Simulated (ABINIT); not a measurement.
The system is InAs, space group F-43m.

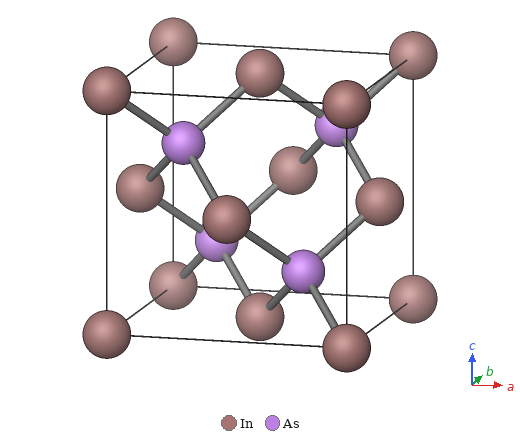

The structure (indium brown, arsenic purple). Bonds to atoms that aren't drawn are left out. Some periodic images of atoms are drawn too.

```cif
data_structure
_symmetry_space_group_name_H-M 'P 1'
_symmetry_Int_Tables_number 1
_cell_length_a 4.2593
_cell_length_b 4.2593
_cell_length_c 4.2593
_cell_angle_alpha 60.000
_cell_angle_beta 60.000
_cell_angle_gamma 60.000
_cell_volume 54.64
loop_
_atom_site_label
_atom_site_type_symbol
_atom_site_fract_x
_atom_site_fract_y
_atom_site_fract_z
_atom_site_occupancy
In1 In 0.00000 0.00000 0.00000 1
As2 As 0.25000 0.25000 0.25000 1
```

Computed with ABINIT 10.8.3: DFT LDA, scalar-relativistic, plane waves, PseudoDojo norm-conserving pseudopotentials. Run with cutoff 34 Ha, 12×12×12 k-mesh, nonlocal form Legendre, Gaussian occupations, smearing width 0.01 Ha, acoustic sum rule “1”, chneut 1.

No LO-TO term; unit eigenvectors of the mass-weighted matrix, from anaddb's displacements.

The database entry behind the starting cell differs from later determinations by our own check (about 0.4 % short), so it need not match the best structure at ambient conditions.

Q: Predict the vibrational modes at Γ.

2 atoms give 6 modes, of which three are translations at zero and 3 are optical. In the optical mode the centre of mass rests, so As takes the share M(In)/(M(As) + M(In)) = 61 % of the kinetic energy. The highest mode in this list at Γ, 215.3 cm⁻¹, has its largest share on As (61 % of the kinetic energy).

The modes at Γ (shares of kinetic energy by element, %):

| mode | frequency (cm⁻¹) | symmetry | In % | As % |
| --- | --- | --- | --- | --- |
| 1 | 0.0 | acoustic | 61 | 39 |
| 2 | 0.0 | acoustic | 61 | 39 |
| 3 | 0.0 | acoustic | 61 | 39 |
| 4 | 215.3 | T2 | 39 | 61 |
| 5 | 215.3 | T2 | 39 | 61 |
| 6 | 215.3 | T2 | 39 | 61 |

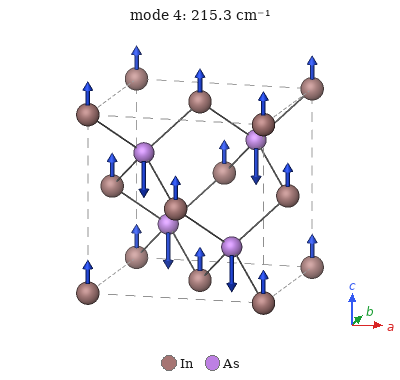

Displacement patterns of mode 4 at Γ; arrows are exaggerated.

Measured cost of this study's runs, whether or not they are used above (ABINIT, LDA, InAs, 2 atoms, k-mesh 12×12×12, cutoff 34 Ha), on shared hosts:

| run | hardware | wall time |
| --- | --- | --- |
| single point | 8 MPI ranks of Arm Neoverse V2 | 37 s |
| zone-centre linear response | 8 MPI ranks of Arm Neoverse V2 | 6 min |
| zone-centre analysis | 1 thread of Arm Neoverse V2 | 0.49 s |

Each time is that of one step. Some steps read the files of earlier runs, which need not all be listed here.

[Host names and launcher messages were left out of these logs when they were recorded.]

[Logs are printed without paths, hosts, clocks, repeated set-up lines and the standing remarks that a program may print on its own settings, such as how far it seeks lower states.]

[Hosts, paths, dates, database ids (printed as entryN), source tags and the programs' standing remarks are cut or masked in the printed files.]
